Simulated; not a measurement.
# Mo2C (Pbcn): the volume at zero pressure

Where does the pressure of Mo2C (Pbcn) vanish?

Computed with an electronic-structure code (DFT r²SCAN, scalar-relativistic, plane waves, PAW, unless a step's input says otherwise).

## Step 1: The starting structure

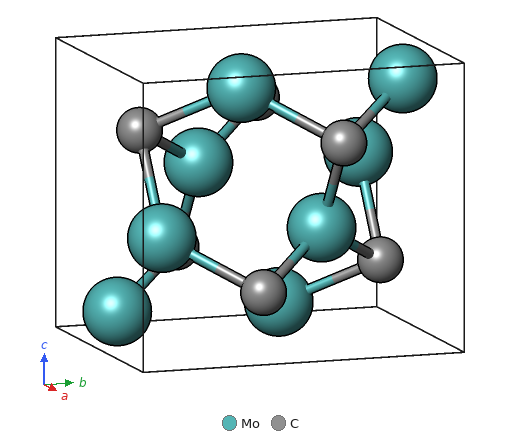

Start, viewed slightly off an axis; molybdenum teal, carbon grey. Atoms on the faces are drawn again on the opposite ones.

Coordinates:

```
CELL_PARAMETERS angstrom
4.73500 0.00000 0.00000
0.00000 6.02500 0.00000
0.00000 0.00000 5.21000
ATOMIC_POSITIONS crystal
Mo 0.24500 0.12500 0.08300
Mo 0.25500 0.37500 0.58300
Mo 0.74500 0.37500 0.91700
Mo 0.75500 0.12500 0.41700
Mo 0.75500 0.87500 0.91700
Mo 0.74500 0.62500 0.41700
Mo 0.25500 0.62500 0.08300
Mo 0.24500 0.87500 0.58300
C 0.00000 0.37500 0.25000
C 0.50000 0.12500 0.75000
C 0.00000 0.62500 0.75000
C 0.50000 0.87500 0.25000
```

## Step 2: First run, at the start cell

input.yaml

```yaml
crystal:
  lattice:
    - [4.735, 0.0, 0.0]
    - [0.0, 6.025, 0.0]
    - [0.0, 0.0, 5.21]
  atoms:
    - { symbol: Mo, position: [0.245, 0.125, 0.083] }
    - { symbol: Mo, position: [0.255, 0.375, 0.583] }
    - { symbol: Mo, position: [0.745, 0.375, 0.917] }
    - { symbol: Mo, position: [0.755, 0.125, 0.417] }
    - { symbol: Mo, position: [0.755, 0.875, 0.917] }
    - { symbol: Mo, position: [0.745, 0.625, 0.417] }
    - { symbol: Mo, position: [0.255, 0.625, 0.083] }
    - { symbol: Mo, position: [0.245, 0.875, 0.583] }
    - { symbol: C, position: [0.0, 0.375, 0.25] }
    - { symbol: C, position: [0.5, 0.125, 0.75] }
    - { symbol: C, position: [0.0, 0.625, 0.75] }
    - { symbol: C, position: [0.5, 0.875, 0.25] }
basis:
  ecutwfc: 420
  ecutrho_ratio: 4
kpoints:
  mp_grid: { grid: [4, 4, 4] }
hamiltonian:
  xc: pbe
scf:
  occupations: { method: gaussian, width: 0.05 }
output:
  forces: true
  stress: true
  eigenvalues: true
relax:
  f_tol: 0.03
  max_steps: 60
  cell: { stress_tol: 0.3 }
```

Command:

```
$ dft run input.yaml --threads 2 --pin off --max-ram 5120MiB --backend cpu --events-out ev --progress --plain --runs-dir out
```

Standard output:

```text
Warning: RAYON_NUM_THREADS=2 ignored (pool sized by the plan → 2); use --threads N
Engine: dft, x86_64-unknown-linux-gnu
Pseudopotentials: kind: paw
Pseudopotential: Mo, paw, valence charge 14, recommended cutoff 420 eV (normal), Mo.paw
Pseudopotential: C, paw, valence charge 4, recommended cutoff 420 eV (normal), C.paw
Functional definition: PBE
  parameter kappa = 0.804
  parameter beta = 0.06672455060314922
  exchange = pbe_x(kappa = kappa, mu = beta*pi^2/3)
  correlation = pbe_c(beta = beta)
Crystal: 12 atoms, lattice volume = 148.633 Å³
Basis set: ecut = 420 eV, 2911 PW (Γ), exchange–correlation on 64×90×72 points (8 copies of the dense FFT grid, shifted against one another)
Bands: 77, of which v1, the nominal top of the filled ones, is band 64 counted from 1 (63 counted from 0)
Symmetry: 8 space group operations
Space group: Pbcn (ITA 60), of the structure as read, at distance tolerance 5.3e-5 Å
k-points: 27 of 64
Non-local potential: Mo, projectors of the file, l = 0: 3, l = 1: 2, l = 2: 2, l = 3: 1
Non-local potential: C, projectors of the file, l = 0: 2, l = 1: 2, l = 2: 1
PAW form: soft (Blöchl's): semilocal exchange-correlation on the pseudo side does not see the compensation charge
PAW one-centre angular grid: Mo, 590 points (default); XC on 64 Gauss nodes
PAW one-centre angular grid: C, 110 points (default); XC on 64 Gauss nodes
Initial density: superposition of atomic densities (neutral atoms: chi_scale 0, normalization atom), corrected by the library's trained network
Initial wavefunctions: pseudopotential atomic-orbital guess
Functional: x = pbe(κ = 0.804, μ = 0.2195149727645171), c = pbe(β = 0.06672455060314922)
SCF iter   1: F=—  HF=-40653.539054 eV  |F-HF|=—  |Δ(HF+E_count)|=         —  Δρ=5.17e-3  dr2=1.48e-2  ethr=1.77e-3  ⟨swp⟩=6.0  Hψ=7230  notcnv=0  defer=5
preconditioner: auto → Kerker (q_TF=auto, 2.661 Å⁻¹)  [metal: Δε(μ)=0.028 eV  Ē_g=6.033 eV  σ=0.050 eV  W_gap=0.29  n_scr=44 (ndim 8)  ℏωp=24.4 eV  f_vac=0.000  D(μ)=8.49/eV (n_scr^D=86)]
SCF iter   2: F=—  HF=-40653.542161 eV  |F-HF|=—  |Δ(HF+E_count)|=   3.11e-3  Δρ=2.88e-3  dr2=4.49e-3  ethr=1.15e-5  ⟨swp⟩=2.5  Hψ=3565  notcnv=0  defer=9
SCF iter   3: F=—  HF=-40653.543852 eV  |F-HF|=—  |Δ(HF+E_count)|=   1.69e-3  Δρ=3.37e-4  dr2=9.89e-5  ethr=3.50e-6  ⟨swp⟩=2.0  Hψ=2667  notcnv=0  defer=9
SCF iter   4: F=—  HF=-40653.544070 eV  |F-HF|=—  |Δ(HF+E_count)|=   2.18e-4  Δρ=5.46e-5  dr2=3.29e-6  ethr=7.72e-8  ⟨swp⟩=2.0  Hψ=2685  notcnv=0  defer=9
SCF iter   5: F=—  HF=-40653.544070 eV  |F-HF|=—  |Δ(HF+E_count)|=   2.72e-7  Δρ=1.34e-5  dr2=2.09e-7  ethr=2.57e-9  ⟨swp⟩=2.4  Hψ=2959  notcnv=0  defer=9
SCF iter   6: F=-40653.544070 eV  HF=-40653.544070 eV  |F-HF|=2.02e-9  |Δ(HF+E_count)|=   1.12e-8  Δρ=2.17e-6  dr2=7.05e-9  ethr=7.81e-11  ⟨swp⟩=8.5  Hψ=7607  notcnv=0
SCF 1 converged in 6 iterations: F = -40653.544070 eV  dr2 = 7.05e-9
relax step   1: F+E_penalty+E_count = -40653.54406990 eV  Δ(F+E_penalty+E_count) = +0.000e0 eV  max|allowed force component| = 4.859e-1 eV/Å  Δτ_max = 0.0000 Å  P = +3.073 GPa  Ω = 148.633 Å³  (6 SCF iters, dr2 threshold 1.00e-7 eV, accepted)
Crystal: 12 atoms, lattice volume = 151.515 Å³
Basis set: ecut = 420 eV, 2945 PW (Γ), exchange–correlation on 64×90×72 points (8 copies of the dense FFT grid, shifted against one another)
Initial density: handed on by an earlier stage of this run
Initial wavefunctions: those handed on with the density
iter 1 solved again at ethr=2.69e-5 eV; its pass at ethr=3.10e-3 eV (dr2=3.45e-2 eV) is discarded
SCF iter   1: F=—  HF=-40653.586651 eV  |F-HF|=—  |Δ(HF+E_count)|=         —  Δρ=5.49e-3  dr2=3.52e-2  ethr=2.69e-5  ⟨swp⟩=1.2  Hψ=9414  notcnv=0
preconditioner: auto → Kerker (q_TF=auto, 2.653 Å⁻¹)  [metal: Δε(μ)=0.016 eV  Ē_g=5.922 eV  σ=0.050 eV  W_gap=0.18  n_scr=44 (ndim 8)  ℏωp=24.1 eV  f_vac=0.000  D(μ)=6.55/eV (n_scr^D=56)]
SCF iter   2: F=—  HF=-40653.581395 eV  |F-HF|=—  |Δ(HF+E_count)|=   5.26e-3  Δρ=2.89e-3  dr2=7.57e-3  ethr=2.69e-5  ⟨swp⟩=2.0  Hψ=2533  notcnv=0
SCF iter   3: F=—  HF=-40653.580469 eV  |F-HF|=—  |Δ(HF+E_count)|=   9.27e-4  Δρ=5.75e-4  dr2=2.93e-4  ethr=5.92e-6  ⟨swp⟩=2.0  Hψ=2652  notcnv=0
SCF iter   4: F=—  HF=-40653.580732 eV  |F-HF|=—  |Δ(HF+E_count)|=   2.63e-4  Δρ=7.16e-5  dr2=9.03e-6  ethr=2.29e-7  ⟨swp⟩=2.2  Hψ=2779  notcnv=0
iter 5 did not close the SCF: its close was put off for the readings that it lacked (scf_convergence_deferred on its scf_iter line)
SCF iter   5: F=-40653.580731 eV  HF=-40653.580731 eV  |F-HF|=3.26e-7  |Δ(HF+E_count)|=   1.08e-6  Δρ=1.70e-5  dr2=5.90e-7  ethr=7.05e-9  ⟨swp⟩=2.0  Hψ=2917  notcnv=0
SCF iter   6: F=-40653.580731 eV  HF=-40653.580731 eV  |F-HF|=1.52e-8  |Δ(HF+E_count)|=   1.33e-7  Δρ=3.72e-6  dr2=2.74e-8  ethr=4.61e-10  ⟨swp⟩=2.7  Hψ=7222  notcnv=0
SCF 2 converged in 6 iterations: F = -40653.580731 eV  dr2 = 2.74e-8
relax step   2: F+E_penalty+E_count = -40653.58073072 eV  Δ(F+E_penalty+E_count) = -3.666e-2 eV  max|allowed force component| = 2.165e-1 eV/Å  Δτ_max = 0.0294 Å  P = -2.210 GPa  Ω = 151.515 Å³  energy of the carried Pulay correction = -3.194e-3 eV  (6 SCF iters, dr2 threshold 1.20e-6 eV, accepted)
Crystal: 12 atoms, lattice volume = 150.486 Å³
Basis set: ecut = 420 eV, 2947 PW (Γ), exchange–correlation on 64×90×72 points (8 copies of the dense FFT grid, shifted against one another)
iter 1 solved again at ethr=4.57e-6 eV; its pass at ethr=3.10e-3 eV (dr2=5.84e-3 eV) is discarded
SCF iter   1: F=—  HF=-40653.614609 eV  |F-HF|=—  |Δ(HF+E_count)|=         —  Δρ=2.19e-3  dr2=5.87e-3  ethr=4.57e-6  ⟨swp⟩=2.0  Hψ=10754  notcnv=0
preconditioner: auto → Kerker (q_TF=auto, 2.656 Å⁻¹)  [metal: Δε(μ)=0.064 eV  Ē_g=5.981 eV  σ=0.050 eV  W_gap=0.49  n_scr=44 (ndim 8)  ℏωp=24.2 eV  f_vac=0.000  D(μ)=6.42/eV (n_scr^D=56)]
SCF iter   2: F=—  HF=-40653.613653 eV  |F-HF|=—  |Δ(HF+E_count)|=   9.57e-4  Δρ=1.22e-3  dr2=1.67e-3  ethr=4.57e-6  ⟨swp⟩=2.0  Hψ=2303  notcnv=0
SCF iter   3: F=—  HF=-40653.613304 eV  |F-HF|=—  |Δ(HF+E_count)|=   3.49e-4  Δρ=1.89e-4  dr2=3.99e-5  ethr=1.31e-6  ⟨swp⟩=2.0  Hψ=2894  notcnv=0
SCF iter   4: F=—  HF=-40653.613550 eV  |F-HF|=—  |Δ(HF+E_count)|=   2.46e-4  Δρ=3.51e-5  dr2=1.30e-6  ethr=3.12e-8  ⟨swp⟩=2.0  Hψ=2949  notcnv=0
iter 5 did not close the SCF: its close was put off for the readings that it lacked (scf_convergence_deferred on its scf_iter line)
SCF iter   5: F=-40653.613550 eV  HF=-40653.613550 eV  |F-HF|=1.62e-8  |Δ(HF+E_count)|=   9.37e-8  Δρ=5.99e-6  dr2=5.14e-8  ethr=1.01e-9  ⟨swp⟩=2.7  Hψ=3707  notcnv=0
SCF iter   6: F=-40653.613550 eV  HF=-40653.613550 eV  |F-HF|=5.46e-10  |Δ(HF+E_count)|=   5.19e-9  Δρ=1.09e-6  dr2=1.71e-9  ethr=4.01e-11  ⟨swp⟩=1.9  Hψ=5452  notcnv=0
SCF 3 converged in 6 iterations: F = -40653.613550 eV  dr2 = 1.71e-9
relax step   3: F+E_penalty+E_count = -40653.61355037 eV  Δ(F+E_penalty+E_count) = -3.282e-2 eV  max|allowed force component| = 1.936e-1 eV/Å  Δτ_max = 0.0122 Å  P = -0.467 GPa  Ω = 150.486 Å³  energy of the carried Pulay correction = -2.061e-3 eV  (6 SCF iters, dr2 threshold 1.20e-6 eV, accepted)
[... 12 lines left out ...]
relax step   4: F+E_penalty+E_count = -40653.62188048 eV  Δ(F+E_penalty+E_count) = -8.330e-3 eV  max|allowed force component| = 3.224e-2 eV/Å  Δτ_max = 0.0172 Å  P = -0.039 GPa  Ω = 150.239 Å³  energy of the carried Pulay correction = -1.788e-3 eV  (6 SCF iters, dr2 threshold 1.20e-6 eV, accepted)
[... 12 lines left out ...]
relax step   5: F+E_penalty+E_count = -40653.62212079 eV  Δ(F+E_penalty+E_count) = -2.403e-4 eV  max|allowed force component| = 1.727e-3 eV/Å  Δτ_max = 0.0021 Å  P = +0.023 GPa  Ω = 150.216 Å³  energy of the carried Pulay correction = -1.761e-3 eV  (6 SCF iters, dr2 threshold 6.49e-8 eV, accepted)
Initial wavefunctions: pseudopotential atomic-orbital guess (no wavefunctions were taken with the density)
iter 1 solved again at ethr=1.68e-8 eV; its pass at ethr=3.10e-3 eV (dr2=2.15e-5 eV) is discarded
SCF iter   1: F=—  HF=-40653.623756 eV  |F-HF|=—  |Δ(HF+E_count)|=         —  Δρ=1.18e-4  dr2=8.71e-7  ethr=1.68e-8  ⟨swp⟩=4.0  Hψ=13546  notcnv=0
preconditioner: auto → Kerker (q_TF=auto, 2.656 Å⁻¹)  [metal: Δε(μ)=0.063 eV  Ē_g=5.989 eV  σ=0.050 eV  W_gap=0.49  n_scr=44 (ndim 8)  ℏωp=24.2 eV  f_vac=0.000  D(μ)=6.42/eV (n_scr^D=56)]
SCF iter   2: F=—  HF=-40653.624013 eV  |F-HF|=—  |Δ(HF+E_count)|=   2.58e-4  Δρ=6.05e-5  dr2=2.06e-7  ethr=6.81e-10  ⟨swp⟩=2.0  Hψ=2461  notcnv=0
iter 3 did not close the SCF: its close was put off for the readings that it lacked (scf_convergence_deferred on its scf_iter line)
SCF iter   3: F=-40653.624023 eV  HF=-40653.624023 eV  |F-HF|=1.76e-8  |Δ(HF+E_count)|=   9.98e-6  Δρ=3.02e-6  dr2=1.02e-9  ethr=1.61e-10  ⟨swp⟩=2.0  Hψ=2494  notcnv=0
iter 4 did not close the SCF: its close was put off for the readings that it lacked (scf_convergence_deferred on its scf_iter line)
SCF iter   4: F=-40653.624023 eV  HF=-40653.624023 eV  |F-HF|=1.67e-10  |Δ(HF+E_count)|=   1.78e-8  Δρ=4.02e-7  dr2=5.91e-11  ethr=1.00e-12  ⟨swp⟩=2.1  Hψ=3688  notcnv=0
iter 5 did not close the SCF: its close was put off for the readings that it lacked (scf_convergence_deferred on its scf_iter line)
SCF iter   5: F=-40653.624023 eV  HF=-40653.624023 eV  |F-HF|=2.18e-11  |Δ(HF+E_count)|=  1.75e-10  Δρ=4.12e-8  dr2=1.66e-12  ethr=1.00e-12  ⟨swp⟩=1.0  Hψ=2079  notcnv=0
iter 6 did not close the SCF: its close was put off for the readings that it lacked (scf_convergence_deferred on its scf_iter line)
SCF iter   6: F=-40653.624023 eV  HF=-40653.624023 eV  |F-HF|=0.00e0  |Δ(HF+E_count)|=  1.46e-11  Δρ=1.41e-8  dr2=4.02e-13  ethr=1.00e-12  ⟨swp⟩=1.0  Hψ=2079  notcnv=0
SCF iter   7: F=-40653.624023 eV  HF=-40653.624023 eV  |F-HF|=1.46e-11  |Δ(HF+E_count)|=    0.00e0  Δρ=9.48e-9  dr2=1.41e-13  ethr=1.00e-12  ⟨swp⟩=1.2  Hψ=4278  notcnv=0
SCF 6 converged in 7 iterations: F = -40653.624023 eV  dr2 = 1.41e-13
relax step   6: F+E_penalty+E_count = -40653.62402342 eV  Δ(F+E_penalty+E_count) = -1.903e-3 eV  max|allowed force component| = 1.716e-3 eV/Å  Δτ_max = 0.0000 Å  P = +0.035 GPa  Ω = 150.216 Å³  stress off target by 6.98e-2 GPa  SCF on the basis re-selected at this cell (its energy is not comparable with the rows above)  (7 SCF iters)
basis re-selected at this cell: Δ(F+E_penalty+E_count) = -1.903e-3 eV, ΔP = +0.012 GPa vs the last step (what re-selecting the basis moved, of the pressure what is left beyond the Pulay correction that the steps carried, after the strain that the cell walked since its last selection, with what the two solves' SCF thresholds leave and, on support functions, any second-order correction that the steps lacked; it is no measure of the basis error at this ecutwfc). This SCF's stress stands 6.98e-2 GPa from its target on what of the cell is left free (relax.cell.stress_tol is 3.00e-1 GPa) and its largest allowed force component is 1.72e-3 eV/Å (relax.f_tol is 3.00e-2 eV/Å): within both
SCF converged after 7 iterations
Free energy (F): -40653.624023 eV
Harris-Foulkes:  -40653.624023 eV  (|F-HF|=1.46e-11)
Internal energy: -40653.615997 eV  (E = F + TS)
E sigma→0 (E₀):  -40653.620010 eV
Entropy (-TS):   -0.008026 eV (-0.669 meV/atom)
Fermi energy:    19.705774 eV
--- Per-component energies (eV) ---
  E_band       = -461.193492
  E_kinetic    = 3886.637978
  E_local      = -6897.245580  (includes V_loc(G=0)·N_el)
  E_nonlocal   = 1243.119956
  E_hartree    = 2277.271566
  E_xc         = -1663.882000
  E_vxc        = -2075.591352  (∫ρ·V_xc dr)
  E_paw        = -26003.247442  (= ΣΔE_a)
  E_vpaw       = -1172.657897  (= ΣTr[D̂ρ^β])
  E_aug_tail   = 0.000262  (compensation charges beyond the density's cutoff)
  E_ewald      = -13496.270738
  E_smearing   = -0.008026  (= −TS)
  E_closure    = 0.000000  (closes the sum)
  Σ components = -40653.624023   (vs F -40653.624023, Δ=0.00e0)
--- Forces (eV/Å), atoms counted from 1 ---
  atom   1  Mo    -0.00113890     0.00100156    -0.00034983
  atom   2  Mo     0.00113890    -0.00100156    -0.00034983
  atom   3  Mo    -0.00113890    -0.00100156     0.00034983
  atom   4  Mo     0.00113890     0.00100156     0.00034983
  atom   5  Mo     0.00113890    -0.00100156     0.00034983
  atom   6  Mo    -0.00113890     0.00100156     0.00034983
  atom   7  Mo     0.00113890     0.00100156    -0.00034983
  atom   8  Mo    -0.00113890    -0.00100156    -0.00034983
  atom   9  C      0.00000000    -0.00171639    -0.00000000
  atom  10  C      0.00000000     0.00171639     0.00000000
  atom  11  C     -0.00000000     0.00171639     0.00000000
  atom  12  C     -0.00000000    -0.00171639    -0.00000000
  max |Σ_I F_I| component: 2.06e-18 eV/Å
--- Stress (GPa, compression-positive) ---
       -0.002533       0.000000       0.000000
        0.000000       0.036599       0.000000
        0.000000       0.000000       0.069841
  P = ⅓ Tr σ = 0.0346 GPa (0.346 kbar)
--- Band table (eV; the first three rows and the last of 27) ---
  k-point 0: bands = ["-41.7841", "-41.6666", "-41.6662", "-41.6597", "-41.6402", "-41.6190", "-41.6180", "-41.6116", "-16.4567", "-16.2642", "-16.1138", "-16.1097", "-16.0589", "-16.0250", "-15.9968", "-15.9294", "-15.9132", "-15.8597", "-15.8139", "-15.8037", "-15.7179", "-15.7166", "-15.7161", "-15.7060", "-15.7005", "-15.5518", "-15.5152", "-15.5141", "-15.4695", "-15.3869", "-15.3791", "-15.3285", "6.3673", "7.9224", "7.9808", "8.6903", "12.3892", "12.5246", "13.1791", "13.8471", "13.9985", "14.2022", "14.2422", "14.7924", "15.0678", "15.2453", "15.2986", "15.3301", "15.7087", "15.8770", "16.0978", "16.6544", "16.8882", "16.9022", "17.1052", "17.1373", "18.0747", "18.2006", "18.4107", "18.4174", "18.5837", "18.5913", "18.9297", "19.0716", "19.0997", "20.1890", "20.4999", "20.5735", "20.6199", "20.8310", "21.2712", "21.8168", "22.0241", "22.0318", "22.4325", "22.5884", "22.7654"]
  k-point 1: bands = ["-41.7689", "-41.6875", "-41.6652", "-41.6606", "-41.6342", "-41.6190", "-41.6183", "-41.6123", "-16.4288", "-16.2439", "-16.1802", "-16.0530", "-16.0442", "-16.0164", "-15.9864", "-15.9756", "-15.9712", "-15.9121", "-15.7881", "-15.7531", "-15.7487", "-15.7151", "-15.6924", "-15.6530", "-15.6295", "-15.6171", "-15.5588", "-15.5010", "-15.4550", "-15.3969", "-15.3879", "-15.3399", "6.6218", "7.7709", "8.0360", "8.5812", "12.5127", "12.8451", "12.9019", "13.1030", "13.6574", "14.2424", "14.9074", "14.9873", "15.0284", "15.2204", "15.3792", "15.4414", "15.5200", "15.6842", "15.8798", "16.3803", "16.6087", "17.1946", "17.2573", "17.5061", "17.5128", "17.8668", "18.1512", "18.4341", "18.6291", "18.8036", "18.9603", "19.4598", "19.9680", "20.2843", "20.7096", "20.7955", "21.0063", "21.0177", "21.1996", "21.3242", "21.7858", "21.7937", "21.9584", "22.2790", "22.6593"]
  k-point 2: bands = ["-41.7304", "-41.7304", "-41.6628", "-41.6628", "-41.6212", "-41.6212", "-41.6187", "-41.6187", "-16.3554", "-16.3554", "-16.0665", "-16.0665", "-16.0295", "-16.0295", "-16.0289", "-16.0289", "-15.8816", "-15.8816", "-15.7997", "-15.7997", "-15.7414", "-15.7414", "-15.6954", "-15.6954", "-15.5885", "-15.5885", "-15.5622", "-15.5622", "-15.3970", "-15.3970", "-15.3787", "-15.3787", "7.2178", "7.2178", "8.3109", "8.3109", "12.6892", "12.6892", "12.8555", "12.8555", "13.9167", "13.9167", "15.0020", "15.0020", "15.1157", "15.1157", "15.4548", "15.4548", "15.6528", "15.6528", "16.0259", "16.0259", "16.5467", "16.5467", "17.4174", "17.4174", "17.4629", "17.4629", "18.1667", "18.1667", "19.2166", "19.2166", "19.6932", "19.6932", "19.9884", "19.9884", "20.3347", "20.3347", "21.3542", "21.3542", "21.9682", "21.9682", "22.0034", "22.0034", "22.1227", "22.1227", "22.6865"]
  k-point 26: bands = ["-41.6600", "-41.6600", "-41.6600", "-41.6600", "-41.6568", "-41.6568", "-41.6568", "-41.6568", "-16.2398", "-16.2398", "-16.2398", "-16.2398", "-16.0079", "-16.0079", "-16.0079", "-16.0079", "-15.8041", "-15.8041", "-15.8041", "-15.8041", "-15.6669", "-15.6669", "-15.6669", "-15.6669", "-15.6118", "-15.6118", "-15.6118", "-15.6118", "-15.4362", "-15.4362", "-15.4362", "-15.4362", "7.7413", "7.7413", "7.7413", "7.7413", "13.3912", "13.3912", "13.3912", "13.3912", "14.2462", "14.2462", "14.2462", "14.2462", "15.1184", "15.1184", "15.1184", "15.1184", "16.5044", "16.5044", "16.5044", "16.5044", "16.8169", "16.8169", "16.8169", "16.8169", "18.0895", "18.0895", "18.0895", "18.0895", "18.8100", "18.8100", "18.8100", "18.8100", "19.0746", "19.0746", "19.0746", "19.0746", "21.3859", "21.3859", "21.3859", "21.3859", "21.6435", "21.6435", "21.6435", "21.6435", "21.8727"]
--- Relaxed structure (5 steps of the walk, 5 accepted, 1 SCFs on fresh bases) ---
  F+E_penalty+E_count = -40653.62402342 eV   max|allowed force component| = 1.716e-3 eV/Å   (the final SCF, on the basis selected at the relaxed cell)
  cell:  # Å, volume = 150.2156 Å³
    - [4.7556090964900335, -1.681211142518713e-34, -5.3405786707540045e-36]
    - [-2.1392390989810444e-34, 6.052697398934249, 3.285871256034884e-33]
    - [-5.8783494105544445e-36, 2.8413924056334844e-33, 5.218671292143092]
  atoms:
    - { symbol: Mo, position: [0.2475072080422541, 0.1235189068415911, 0.07970991820520892] }
    - { symbol: Mo, position: [0.25249279195774593, 0.3764810931584089, 0.5797099182052088] }
    - { symbol: Mo, position: [0.747507208042254, 0.3764810931584089, 0.9202900817947911] }
    - { symbol: Mo, position: [0.7524927919577461, 0.1235189068415911, 0.4202900817947911] }
    - { symbol: Mo, position: [0.7524927919577461, 0.8764810931584088, 0.9202900817947911] }
    - { symbol: Mo, position: [0.747507208042254, 0.623518906841591, 0.4202900817947911] }
    - { symbol: Mo, position: [0.25249279195774593, 0.623518906841591, 0.07970991820520892] }
    - { symbol: Mo, position: [0.2475072080422541, 0.8764810931584088, 0.5797099182052088] }
    - { symbol: C, position: [3.0530156212193364e-20, 0.37738652958275126, 0.25] }
    - { symbol: C, position: [0.49999999999999994, 0.12261347041724865, 0.7499999999999999] }
    - { symbol: C, position: [3.053015621219311e-20, 0.6226134704172486, 0.7499999999999999] }
    - { symbol: C, position: [0.49999999999999994, 0.8773865295827511, 0.25] }
```

Wall time 17 s (2 threads of AMD EPYC 9R45 (Zen 5), shared host); peak memory 0.63 GiB.

Step by step:

```csv
step,energy from step 1 (meV/atom),largest force component (eV/Å),pressure (GPa),volume (Å³/atom)
1,0.0,0.486,3.07,12.386
2,-3.1,0.216,-2.21,12.626
3,-5.8,0.194,-0.47,12.541
4,-6.5,0.032,-0.04,12.520
5,-6.5,0.002,0.02,12.518
6,-6.7,0.002,0.03,12.518
```

Step 1 is the start. Step 6 repeats the geometry before it on a plane-wave basis chosen anew for the final cell, which shifts the energy by -0.2 meV/atom. The run keeps the 8 symmetry operations that it found, so it can't reach a distortion that breaks them.

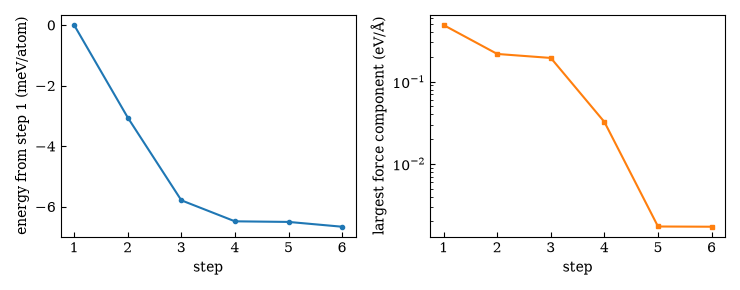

Energy and largest force along the relaxation.

This gives: volume 12.518 Å³/atom, pressure 0.03 GPa, a metal on this mesh.

[end of part 1 of 4]
